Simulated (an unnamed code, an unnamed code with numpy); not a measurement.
# CaC2: photoexcited carriers and the lattice, part 2 of 2

Aim: how do the phonons, stress and gap of CaC2 respond when electrons are lifted over the gap? The cell was relaxed beforehand at this level; its volume lies 3.5 % under that of the starting entry.

unnamed code; DFT PBEsol, scalar-relativistic, plane waves, PAW.

So far. Step 3 (Ground state, excited electrons 0 e/cell): At this level the gap is 1.05 eV on the k-mesh of the self-consistent run, which can miss the band edges. The relaxed cell has a = 3.820, c = 6.338 Å (conventional setting).

## (7) Self-consistent run, excited carriers

File input.yaml:

```yaml
crystal:
  lattice:
    - [-1.9100025122, 1.9100025122, 3.1691551144]
    - [1.9100025122, -1.9100025122, 3.1691551144]
    - [1.9100025122, 1.9100025122, -3.1691551144]
  atoms:
    - { symbol: Ca, position: [0.0, 0.0, 0.0] }
    - { symbol: C, position: [0.599366274, 0.599366274, 0.0] }
    - { symbol: C, position: [0.400633726, 0.400633726, 0.0] }
kpoints:
  mp_grid: { grid: [12, 12, 12] }
hamiltonian:
  xc: pbesol
scf:
  occupations: { method: fermi_dirac, width: 0.1, conduction_electrons: 0.18 }
  n_extra_bands: 9
output:
  forces: true
  stress: true
  eigenvalues: true
  populations: true
```

Started as:

```sh
dft run input.yaml --threads 4 --pin off --max-ram 8192MiB --backend cpu --events-out ev --progress --plain --runs-dir out
```

Numbers of over 12 decimals in the logs are rounded to 6 here.

The log of the run:

```text
[...]
Crystal: 3 atoms, lattice volume = 46.246 Å³
Basis set: ecut = 420 eV, 903 PW (Γ), exchange–correlation on 60×60×60 points (8 copies of the dense FFT grid, shifted against one another)
Bands: 19, of which v1, the nominal top of the filled ones, is band 9 counted from 1 (8 counted from 0)
Symmetry: 16 space group operations
[...]
k-points: 163 of 1728
[...]
k-point 2: bands = [... 5 lower, 2.1035, 2.4968, 3.7476, 3.8896, 7.5596, 9.3191, 10.4550, 11.0249, ... 6 higher]
  k-point 162: bands = [... 5 lower, 0.4367, 3.4632, 3.4632, 4.9938, 8.3672, 11.2545, 11.6716, 11.9315, ... 6 higher]
--- Löwdin populations: 3 sites ---
  site symbol       q [e]
     0     Ca      8.3586
     1      C      4.6852
     2      C      4.6852
  spilling = 0.015060 (of n_electrons = 18.000000)
[key lines of the parts left out:]
SCF converged after 8 iterations
Free energy (F): -2286.571432 eV
Fermi energy:    5.941683 (holes 4.761684, electrons 7.121683) eV
P = ⅓ Tr σ = -0.8514 GPa (-8.514 kbar)
```

Elapsed: 2.2 s, on 4 threads of Intel Xeon Platinum 8488C (Sapphire Rapids), shared host; peak memory 0.51 GiB; 8 s of CPU time.

## (8) Phonons, excited electrons 0.18 e/cell

Changes to input.yaml since step 7:

```diff
@@ -17,5 +17,5 @@
 output:
-  forces: true
-  stress: true
   eigenvalues: true
-  populations: true
+phonons:
+  method: fd
+  supercell: [1, 1, 1]
```

The log of the run:

```text
[...]
Crystal: 3 atoms, lattice volume = 46.246 Å³
Basis set: ecut = 420 eV, 903 PW (Γ), exchange–correlation on 60×60×60 points (8 copies of the dense FFT grid, shifted against one another)
Bands: 19, of which v1, the nominal top of the filled ones, is band 9 counted from 1 (8 counted from 0)
Symmetry: 16 space group operations
k-points: 163 of 1728
[...]
k-point 162: bands = [... 5 lower, 0.4366, 3.4632, 3.4632, 4.9938, 8.3672, 11.2545, 11.6717, 11.9315, ... 6 higher]
[...]
ASR residual: 4.396e-4 → 0.000e0 eV/Å²; symmetrization residual: 2.371e-4 eV/Å²
  largest component of a force at the reference: 6.7e-1 eV/Å
  ASR residual per site (eV/Å²): 4.40e-4 1.77e-4 1.77e-4
  Γ frequencies (cm⁻¹): 0.00 0.00 0.00 240.00 240.00 273.90 273.90 335.31 1862.10
[...]
[key lines of the parts left out:]
SCF converged after 10 iterations
Free energy (F): -2286.571432 eV
Fermi energy:    5.941668 (holes 4.761649, electrons 7.121686) eV
```

It took 15 s on 4 threads; peak memory 0.85 GiB; 54 s of CPU time.

## (9) Self-consistent run, excited carriers

input.yaml, the sections that differ from step 8:

```yaml
scf:
  occupations: { method: fermi_dirac, width: 0.1, conduction_electrons: 0.45 }
  n_extra_bands: 9
output:
  forces: true
  stress: true
  eigenvalues: true
  populations: true
# crystal, kpoints, hamiltonian: as in step 8
# phonons: removed
```

The log of the run:

```text
[...]
Crystal: 3 atoms, lattice volume = 46.246 Å³
Basis set: ecut = 420 eV, 903 PW (Γ), exchange–correlation on 60×60×60 points (8 copies of the dense FFT grid, shifted against one another)
Bands: 19, of which v1, the nominal top of the filled ones, is band 9 counted from 1 (8 counted from 0)
Symmetry: 16 space group operations
[...]
k-points: 163 of 1728
[...]
k-point 2: bands = [... 5 lower, 1.9337, 2.2895, 3.5867, 3.7528, 7.4968, 9.2353, 10.5200, 11.0605, ... 6 higher]
  k-point 162: bands = [... 5 lower, 0.2761, 3.3262, 3.3262, 4.7425, 8.4165, 11.2564, 11.7513, 11.8652, ... 6 higher]
--- Löwdin populations: 3 sites ---
  site symbol       q [e]
     0     Ca      8.3366
     1      C      4.6713
     2      C      4.6713
  spilling = 0.017825 (of n_electrons = 18.000000)
[key lines of the parts left out:]
SCF converged after 7 iterations
Free energy (F): -2285.779722 eV
Fermi energy:    6.014311 (holes 4.309844, electrons 7.718778) eV
P = ⅓ Tr σ = -1.2511 GPa (-12.511 kbar)
```

Run time: 1.7 s. Hardware: 4 threads; peak memory 0.49 GiB; 6.1 s of CPU time.

## (10) Phonons, excited electrons 0.45 e/cell

Changes to input.yaml since step 9:

```diff
@@ -17,5 +17,5 @@
 output:
-  forces: true
-  stress: true
   eigenvalues: true
-  populations: true
+phonons:
+  method: fd
+  supercell: [1, 1, 1]
```

The log of the run:

```text
[...]
Crystal: 3 atoms, lattice volume = 46.246 Å³
Basis set: ecut = 420 eV, 903 PW (Γ), exchange–correlation on 60×60×60 points (8 copies of the dense FFT grid, shifted against one another)
Bands: 19, of which v1, the nominal top of the filled ones, is band 9 counted from 1 (8 counted from 0)
Symmetry: 16 space group operations
k-points: 163 of 1728
[...]
k-point 162: bands = [... 5 lower, 0.2761, 3.3261, 3.3261, 4.7424, 8.4165, 11.2564, 11.7514, 11.8652, ... 6 higher]
[...]
ASR residual: 5.872e-4 → 0.000e0 eV/Å²; symmetrization residual: 2.150e-4 eV/Å²
  largest component of a force at the reference: 1.7e0 eV/Å
  ASR residual per site (eV/Å²): 5.87e-4 1.96e-4 1.96e-4
  Γ frequencies (cm⁻¹): 0.00 0.00 0.00 153.22 153.22 246.17 246.17 344.24 1855.81
[...]
[key lines of the parts left out:]
SCF converged after 10 iterations
Free energy (F): -2285.779722 eV
Fermi energy:    6.014234 (holes 4.309724, electrons 7.718743) eV
```

It took 17 s on 4 threads; peak memory 0.84 GiB; 64 s of CPU time.

## (11) The series

This step: DFT PBEsol, scalar-relativistic, plane waves, PAW (unnamed code with numpy post-processing).

At the cell of the ground state; adiabatic phonons, no LO-TO term. Series, by row:

| x electrons a cell held in the conduction bands (e/cell) | carriers (cm^-3) | pressure change (GPa) | gap between the band sets (eV) | Fermi level - valence top (eV) | largest force component (eV/Å) | highest Γ mode (cm⁻¹) | lowest optical Γ mode (cm⁻¹) | lowest mode off Γ (cm⁻¹) |
| --- | --- | --- | --- | --- | --- | --- | --- | --- |
| 0 | 0 | 0 | 1.054 | - | 7.00e-4 | 1863 | 233 | - |
| 0.06 | 1.30e21 | -0.36 | 1.1 | - | 0.2242 | 1863 | 235.8 | - |
| 0.18 | 3.89e21 | -0.848 | 1.191 | - | 0.668 | 1862 | 240 | - |
| 0.45 | 9.73e21 | -1.248 | 1.385 | - | 1.71 | 1856 | 153.2 | - |

Table of frequency by x electrons a cell held in the conduction bands:

| x electrons a cell held in the conduction bands (e/cell) | highest Γ mode (cm⁻¹) | lowest optical Γ mode (cm⁻¹) |
| --- | --- | --- |
| 0.000 | 1863 | 233 |
| 0.060 | 1863 | 236 |
| 0.180 | 1862 | 240 |
| 0.450 | 1856 | 153 |

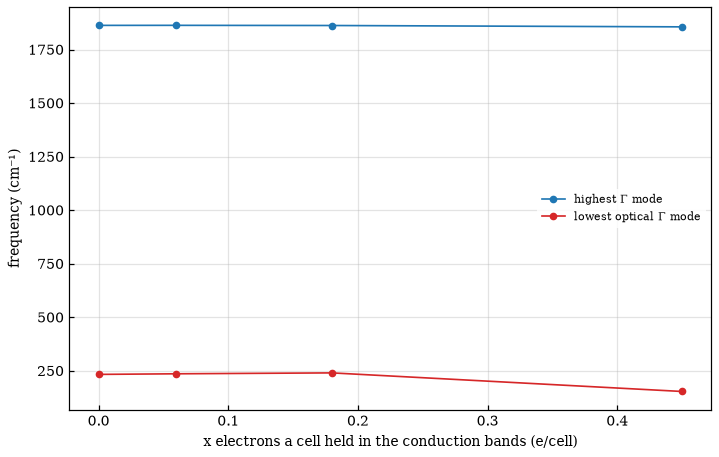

Frequency against x electrons a cell held in the conduction bands.

## (12) Outcome

| Property | Result |
| --- | --- |
| x electrons a cell held in the conduction bands (e/cell), first and last | 0 and 0.45 |
| carriers (cm^-3), first and last | 0 and 9.73e21 |
| pressure change (GPa), first and last | 0 and -1.248 |
| gap between the band sets (eV), first and last | 1.054 and 1.385 |
| largest force component (eV/Å), first and last | 7.00e-4 and 1.710 |
| highest Γ mode (cm⁻¹), first and last | 1863 and 1856 |
| lowest optical Γ mode (cm⁻¹), first and last | 233 and 153.2 |

**Reading.** With 0.45 excited electrons a cell the highest zone-centre frequency falls by 0.4 %. The highest zone-centre frequency goes from 1863 to 1856 cm⁻¹ at the last point. At the last point the carriers lower the mean pressure on the clamped cell by 1.2 GPa. Frequencies are ranked by size, not followed by pattern, so where modes cross a single mode can soften far more than these figures show. In the members of the series only the zone centre was solved for the phonons. The ions stay at their ground-state places. The gap column is the Kohn–Sham value and leaves out the change in screened exchange among the carriers. Electrons and holes keep separate Fermi levels, as after a light pulse and before recombination.

[Launcher and loader lines and one remark on files are left out of these logs.]

[Logs are printed without paths, hosts, clocks, repeated set-up lines and the standing remarks that a program may print on its own settings, such as how far it seeks lower states.]

[Hosts, paths, dates, database ids (printed as entryN), source tags and the programs' standing remarks are cut or masked in the printed files.]
